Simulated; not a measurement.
# The interstitial B_i (void) in MgF2 (P4_2/mnm) at charge +2, part 2 of 2

How does the lattice of MgF2 (P4_2/mnm) respond to B_i (void) at charge +2, and which states lie at the filling edge? The model is a cell of 72 host atoms with 1 B put in.

Plane-wave PAW DFT, PBEsol; relaxation and single points of a defect supercell at fixed charge in a uniform background.

So far: Starting point; Relaxation, PBEsol.

## Step 2: Relaxation, PBEsol (continued)

Level of this step: plane-wave PAW DFT, PBEsol; relaxation of all atoms of a defect supercell at fixed charge in a uniform background; PAW set soft_1.

Step by step:

```csv
step,energy less that of the first step (eV),largest force component (eV/Å)
1,0.0000,4.4752
2,-2.8736,2.8049
3,-4.7908,0.6205
4,-5.1524,1.3410
5,-5.3270,2.4184
6,-5.5956,0.8355
7,-6.0752,1.0986
8,-6.3527,0.5904
9,-6.4760,0.3627
10,-6.5849,0.3250
11,-6.6188,0.0866
12,-6.6251,0.0760
13,-6.6271,0.0392
14,-6.6272,0.0146
15,-6.6272,0.0146
```

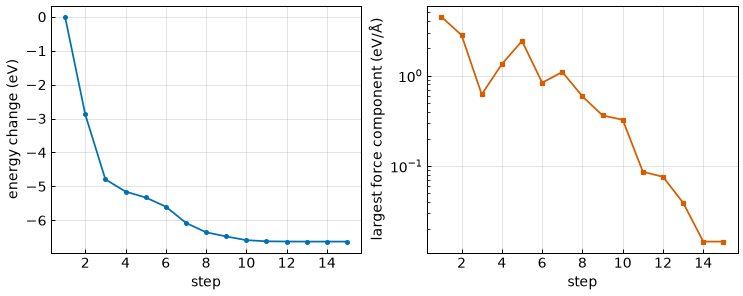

Energy and largest force along the relaxation.

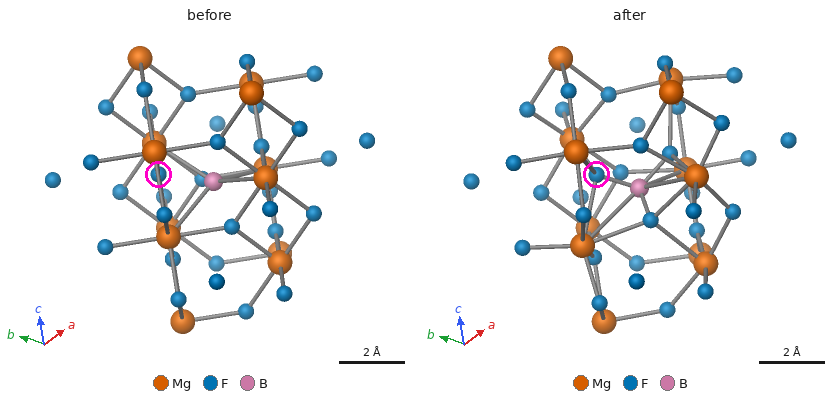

Before and after: the atoms that start within 5 Å of the centre. F45, which moves most, is ringed if it is among them. Bonds to atoms that aren't drawn are left out.

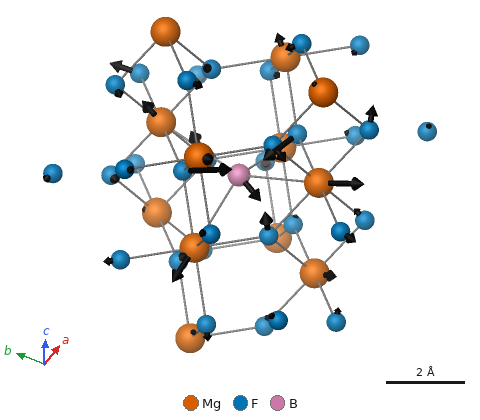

Displacements in the relaxation from the typed sites near the centre, exaggerated, the mean shift taken out; the longest in the cell stands for 0.56 Å. Bonds to atoms that aren't drawn are left out.

The atoms that moved most (Å, from the sites as typed, ahead of the random displacement, the mean shift of all atoms taken out):

```csv
atom,dx,dy,dz,length
F45,0.434,-0.308,-0.160,0.556
F11,-0.465,0.110,-0.030,0.479
Mg8,0.014,-0.430,0.167,0.461
F6,0.243,0.303,0.031,0.390
Mg37,-0.332,0.020,-0.133,0.358
B73,-0.069,-0.248,-0.123,0.285
F29,-0.059,0.258,0.043,0.269
Mg26,0.120,0.223,0.019,0.254
```

The largest force component ends at 0.0146 eV/Å, within the tolerance of 0.02 eV/Å. The energy fell by 6.63 eV, counted from the randomly displaced start.

Neighbours of B73 at the end:

```csv
atom,distance (Å)
F11,1.438
F45,1.440
F40,1.445
F6,2.389
Mg1,2.675
Mg37,2.711
F5,2.712
Mg8,2.716
F39,2.720
```

Among the atoms that came to bonding distance: F11–B73 1.44 Å (from 1.84); F40–B73 1.45 Å (from 1.84); F45–B73 1.44 Å (from 1.84).

## Step 3: Single point on the relaxed structure

The relaxed structure is kept and the sampling changed to a 2×2×2 shifted mesh. This run also reports how far each state near the gap is spread, and the spin density at the nuclei.

The sampling is now a 2×2×2 shifted mesh.

Contents of qp2_M1.point/input.yaml:

```yaml
crystal:
  checkpoint: "../qp2_M1.relax.run"
  host: checkpoint
total_charge: 2
basis:
  ecutwfc: 420
  xc_grid: 2
hamiltonian:
  xc: pbesol
  pseudopotentials: { kind: paw, paw: { folder: soft_1 }, xc_functional: pbe }
kpoints:
  mp_grid: { grid: [2, 2, 2], shift: [0.5, 0.5, 0.5] }
magnetization:
  spin_polarized: true
  initial_magnetization: 1
  spin_locking: { lock_magnetization: hard }
scf:
  occupations: { method: fermi_dirac, width: 0.01 }
  max_iter: 100
output:
  forces: true
  eigenvalues: true
  charged_corrections:
    epsilon: [2.03, 2.03, 2.06]
    static_epsilon: [5.73, 5.73, 4.84]
    defect_position: [0.0, 0.25, 0.25]
  eigenstates: { localisation: true }
  populations: true
  efg: {}
  band_densities: [{ bands: [v1, v1] }, { bands: [c1, c1] }]
  write_density: true
  write_potential: true
  volumetric_format: npy
  elf: true
checkpoint:
  read: "../qp2_M1.relax.run"
  write: "../qp2_M1.point.run"
  compress: false
  write_wavefunctions: false
  write_every: 100000
```

Launch:

```console
dft run input.yaml --threads 4 --pin off --max-ram 15073MiB --backend cpu --events-out ev --progress --plain --runs-dir out
```

Numbers of over 12 decimals in the logs are rounded to 6 here.

Output:

```text
[...]
crystal.checkpoint: the structure is that of <dir>, a `relax` run, at its step 15: its result, under pbesol at a charge of 2 e; 73 atoms read, 0 with a starting moment; crystal.structure_sha256 for this input is
[...]
Crystal: 73 atoms, lattice volume = 791.292 Å³
Basis set: ecut = 420 eV, 15483 PW (Γ), exchange–correlation on 128×128×128 points (8 copies of the dense FFT grid, shifted against one another)
Bands: 362, of which v1, the nominal top of the filled ones, is band 289 counted from 1 (288 counted from 0)
Symmetry: 1 space group operations
[...]
k-points: 4 of 8 (time reversal used)
[...]
Starting moments: Σ|m| = 1 μB on 73 of 73 sites; this step starts from the density that it was given
[...]
SCF iter   4: F=-84591.097511 eV  HF=-84591.097511 eV  |F-HF|=9.75e-10  |Δ(HF+E_count)|=   2.63e-9  Δρ=4.87e-7 (↑4.87e-7 ↓4.40e-7)  dr2=3.32e-9  dr2_m=3.07e-10  M=1.000 μB ∫|m|=1.026 μB  ethr=5.94e-12  ⟨swp⟩=6.9  Hψ=14035  notcnv=0
SCF 1 converged in 4 iterations: F = -84591.097511 eV  dr2 = 3.32e-9
[...]
SCF converged after 4 iterations
Magnetization: 1.0000 μB (289.0000 up, 288.0000 down)
Absolute magnetization: 1.0266 μB (∫|ρ↑−ρ↓|, with the PAW one-centre terms)
[...]
Per-site moments (μB) at R_I (Å): [(0.00212335, 0.784102), (-2.1578756374176503e-5, 0.791724), (0.000312177, 0.784102), [... 70 left out ...]
Free energy (F): -84591.097511 eV
[...]
Internal energy: -84591.097511 eV  (E = F + TS)
E sigma→0 (E₀):  -84591.097511 eV
Fermi energy:    7.325945 (↑ 8.041136, ↓ 5.387275) eV
[...]
--- Forces (eV/Å), atoms counted from 1 ---
  atom   1  Mg     0.00527011    -0.00475686     0.00243796
  atom   2  Mg    -0.00006250    -0.00084908     0.00012062
  [... 2 atoms left out ...]
  atom   5  F     -0.00123635     0.00131976     0.00285948
  atom   6  F     -0.00143638    -0.00005516     0.00027662
  [... 4 atoms left out ...]
  atom  11  F      0.01113584     0.00343140    -0.00845696
  [... 14 atoms left out ...]
  atom  26  Mg    -0.00204360    -0.00409779     0.00550173
  [... 10 atoms left out ...]
  atom  37  Mg    -0.00457917    -0.00100511     0.00770438
  [... 1 atom left out ...]
  atom  39  F      0.00312637    -0.00017508     0.00434579
  atom  40  F     -0.00323786     0.00163945    -0.01330418
  [... 4 atoms left out ...]
  atom  45  F     -0.00194509     0.01090996    -0.00697821
  [... 27 atoms left out ...]
  atom  73  B     -0.01005165    -0.01386317     0.01376649
  max |Σ_I F_I| component: 1.16e-5 eV/Å
--- PAW observables at the nuclei: V_zz in 10²¹ V/m², potentials from the cell's mean, atoms counted from 1 ---
  atom   1  Mg V_zz =    +1.370245   η = 0.3127   by run symmetry: allowed
            electrostatic potential = -1099.942399 V   contact ρ = 7790.709711 e/Å³   contact ρ_s (e/Å³): all electrons +0.122951, valence +0.120998
  [... 6 lines on atoms farther from the defect left out ...]
  atom   5  F  V_zz =    -5.558501   η = 0.5021   by run symmetry: allowed
[...]
atom   6  F  V_zz =    -4.008611   η = 0.5118   by run symmetry: allowed
[...]
atom  11  F  V_zz =   +13.275068   η = 0.3609   by run symmetry: allowed
[...]
atom  26  Mg V_zz =    -1.010067   η = 0.8689   by run symmetry: allowed
[...]
atom  37  Mg V_zz =    +1.602202   η = 0.8019   by run symmetry: allowed
[...]
atom  39  F  V_zz =    -5.200757   η = 0.4674   by run symmetry: allowed
[...]
atom  40  F  V_zz =   +11.512788   η = 0.3291   by run symmetry: allowed
[...]
atom  45  F  V_zz =   +13.024194   η = 0.2424   by run symmetry: allowed
[...]
atom  73  B  V_zz =    -2.019513   η = 0.0606   by run symmetry: allowed
[...]
F Makov-Payne    = n/a  (the rows are of the electrons' constant alone; dft place-levels tells what screens the charge)
[...]
--- Band table (eV; the first three rows and the last of 8) ---
[...]
[... further k-points left out ...]
--- Löwdin populations: 73 sites ---
  site symbol       q [e]    m [muB]
     0     Mg      8.3410     0.0108
     1     Mg      8.3347     0.0021
  [... 2 atoms left out ...]
     4      F      7.7525     0.0192
     5      F      7.7181     0.0498
  [... 4 atoms left out ...]
    10      F      7.3699     0.0307
  [... 14 atoms left out ...]
    25     Mg      8.3390     0.0029
  [... 10 atoms left out ...]
    36     Mg      8.3324     0.0068
  [... 1 atom left out ...]
    38      F      7.7540     0.0115
    39      F      7.3790     0.0243
  [... 4 atoms left out ...]
    44      F      7.3755     0.0196
  [... 27 atoms left out ...]
    72      B      2.5989     0.7650
  spilling = 0.004301 (of n_electrons = 577.000000)
--- Band densities, each state counted as filled ---
  window                                       electrons  max residual (eV)  cut levels
  bands: [v1, v1]                    1.000000 + 1.000000             9.5e-5           0
  bands: [c1, c1]                    1.000000 + 1.000000             9.0e-5           0
```

The job ended after 3.5 min (4 threads of Arm Neoverse V1, shared host; peak memory 5.4 GiB).

Under PBEsol at a 2×2×2 shifted mesh the largest force component on this structure is 0.01 eV/Å.

States next to the filling edge at the first k-point, on the run's own zero (eigenstates.tsv). The participation number counts the atoms that a state is spread over, of 73; bands count from 0.

```csv
spin,band,energy (eV),occupation,participation,largest share on,share
down,282,2.118,1.00,20.3,F69,0.14
down,283,2.137,1.00,8.8,F54,0.29
down,284,2.165,1.00,16.2,F65,0.13
down,285,2.210,1.00,15.0,F16,0.17
down,286,2.253,1.00,11.2,F35,0.20
down,287,2.398,1.00,21.4,F72,0.12
down,288,8.375,0.00,4.6,B73,0.44
down,289,9.978,0.00,52.1,B73,0.08
down,290,10.744,0.00,47.8,F45,0.05
down,291,11.005,0.00,56.7,F11,0.03
down,292,11.260,0.00,50.8,B73,0.06
up,283,2.136,1.00,8.9,F54,0.29
up,284,2.164,1.00,16.2,F65,0.13
up,285,2.208,1.00,15.1,F16,0.17
up,286,2.252,1.00,11.0,F35,0.20
up,287,2.397,1.00,21.2,F72,0.12
up,288,6.275,1.00,3.0,B73,0.55
up,289,9.811,0.00,64.6,B73,0.03
up,290,10.673,0.00,43.9,F45,0.06
up,291,10.954,0.00,50.7,F11,0.04
up,292,11.146,0.00,56.8,F52,0.04
up,293,11.683,0.00,37.7,B73,0.08
```

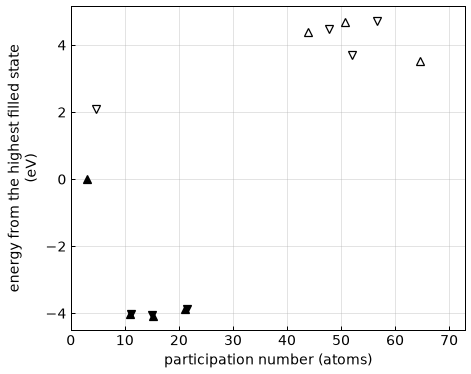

States next to the filling edge at the first k-point: energy against spread. Filled marks are occupied, open marks empty; triangles up and down are the spins.

Under PBEsol at the first k-point of a 2×2×2 shifted mesh, the highest filled state is spin up, spread over 3 of 73 atoms, and the lowest empty one, 2.10 eV above it, is spin down, spread over 5 of 73 atoms.

Valence electrons by atom (Löwdin), nearest atoms first, with the excess over far atoms of the same element, which can also hold differences between inequivalent host sites (the log counts sites from 0):

```csv
atom,distance from the centre (Å),electrons,excess
B73,0.28,2.599,-
F45,1.29,7.375,-0.397
F11,1.44,7.370,-0.403
F40,1.71,7.379,-0.394
F6,2.20,7.718,-0.055
Mg1,2.63,8.341,0.001
Mg26,2.66,8.339,-0.001
F39,2.77,7.754,-0.019
```

The largest moments in the atoms' spheres: B73 0.20, F6 0.06, F11 0.04, F40 0.03, F5 0.02, F45 0.02 μB.

Contact couplings A = (2/3) μ0 ge μB gN μN ρs / (2S h), for each element's most abundant magnetic isotope:

```csv
atom,isotope,distance from the centre (Å),contact spin density (e/Å³),A (MHz)
B73,11B,0.28,3.71,789.0
F6,19F,2.20,0.906,565.2
F11,19F,1.44,0.864,538.6
F40,19F,1.71,0.703,438.1
F45,19F,1.29,0.641,399.7
F5,19F,2.85,0.440,274.4
F39,19F,2.77,0.258,161.1
F46,19F,2.89,0.0400,24.9
F47,19F,3.41,0.0329,20.5
F24,19F,3.36,0.0247,15.4
```

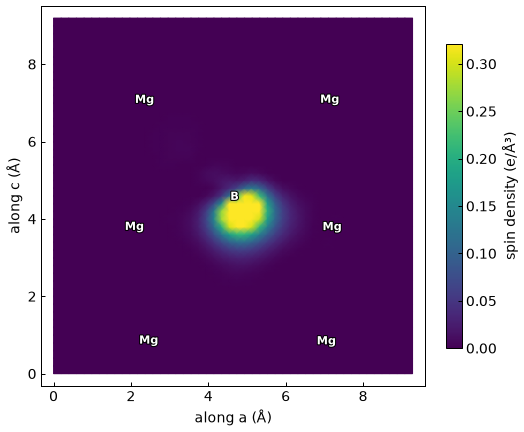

Spin density in the ac plane at fractional y = 0.250, through the centre, with atoms of Mg and B within 0.45 Å of it.

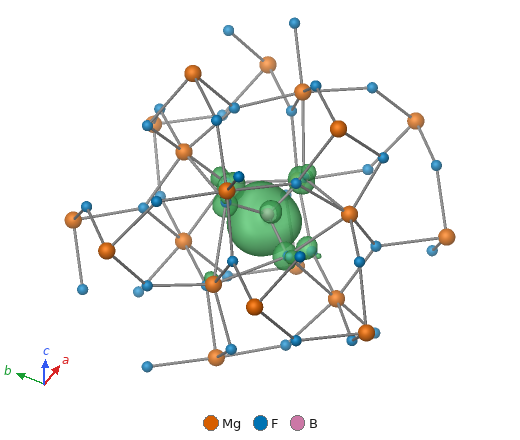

Surface of spin density = 0.047 e/Å³, which holds about 70 % of the integral of its size. Atoms within 5.5 Å of the centre are drawn.

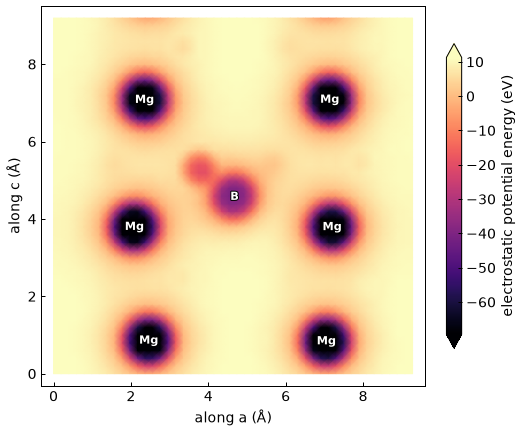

Electrostatic potential energy in the ac plane at fractional y = 0.250, through the centre, with atoms of Mg and B within 0.45 Å of it. With pseudopotentials it is smooth inside the atoms' cores, unlike the true potential.

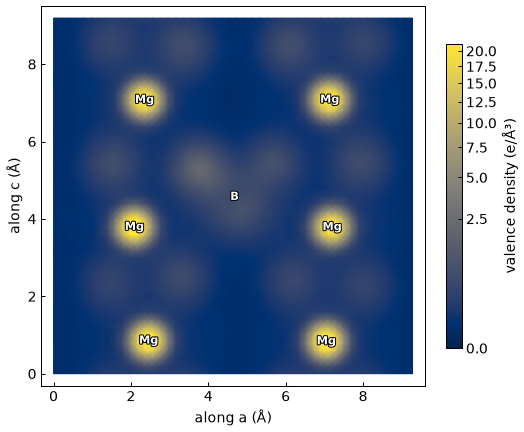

Valence density in the ac plane at fractional y = 0.250, through the centre, with atoms of Mg and B within 0.45 Å of it. It is the smooth field of the valence electrons, not physical close to the nuclei. The colour scale is stretched toward low values.

From the caveats of place-levels on the PBEsol run of this state at a 2×2×2 shifted mesh, each cut to its opening words:

- charge +2 (1 μB): it parts from the run at its places by a charge that spreads by about 2.4 Å along one vector (1.6 Å or more is wide), by its potential at epsilon [2.03, 2.03, [...]
- charge +2 (1 μB): its displacements don't fall off away from the defect: farther atoms stand 0.066 Å off the host's places
- charge +2 (1 μB): flagged: stability check not made

## Step 4: Outcome

| Quantity | Value |
| --- | --- |
| charge | +2 |
| total moment | 1.00 μB, locked in the input |
| energy gained in the first finished relaxation of this state as set up | 6.63 eV, from the start as set up |
| largest displacement from the places given at the start | 0.56 Å |
| neighbours of B73 | F 1.44, F 1.44, F 1.45, F 2.39, Mg 2.68, Mg 2.71, F 2.71, Mg 2.72, F 2.72 Å |
| correction by place-levels, image charge and alignment (PBEsol) | 1.85 eV |
| highest filled state at the first k-point | spin up, spread over 3 of 73 atoms |
| lowest empty state at the first k-point | 2.10 eV above it, spin down, spread over 5 of 73 atoms |
| largest contact hyperfine coupling | 789 MHz (11B, B73) |

At charge +2 the cell relaxes by 6.63 eV from its start (a figure that depends in part on that start) in its first finished relaxation; after the last one (PBEsol) atoms stand up to 0.56 Å from the places given at the start; at the first k-point the highest filled state is spread over 3 of 73 atoms and the lowest empty one lies 2.10 eV above it. place-levels (PBEsol) holds charge +2 at 1 μB, and puts (+2/+1) at 3.43 eV above the valence top, with a gap of 6.89 eV. The energy fell by 6.627 eV from the randomly displaced start; against the sites as typed, F45 ends farthest off, by 0.56 Å, once the mean shift is taken out. Against a neutral run at the same places, place-levels reads the difference in charge as wide (2.44 Å where it is widest against the cell, wide from 1.61 Å); the carrier so read can be that of either run. Keep in mind: PBEsol makes the gap too small and tends to spread out bound carriers.

[Logs are printed without paths, hosts, clocks, repeated set-up lines and the standing remarks that a program may print on its own settings, such as how far it seeks lower states.]

[Hosts, paths, dates, database ids (printed as entryN), source tags and the programs' standing remarks are cut or masked in the printed files.]

[A defect's name tells the site on which it was built; relaxed atoms can leave that site.]

[For some hosts the program warned that the k-mesh of the response run may be too coarse for force constants and the static dielectric constant; such warnings are not shown here.]
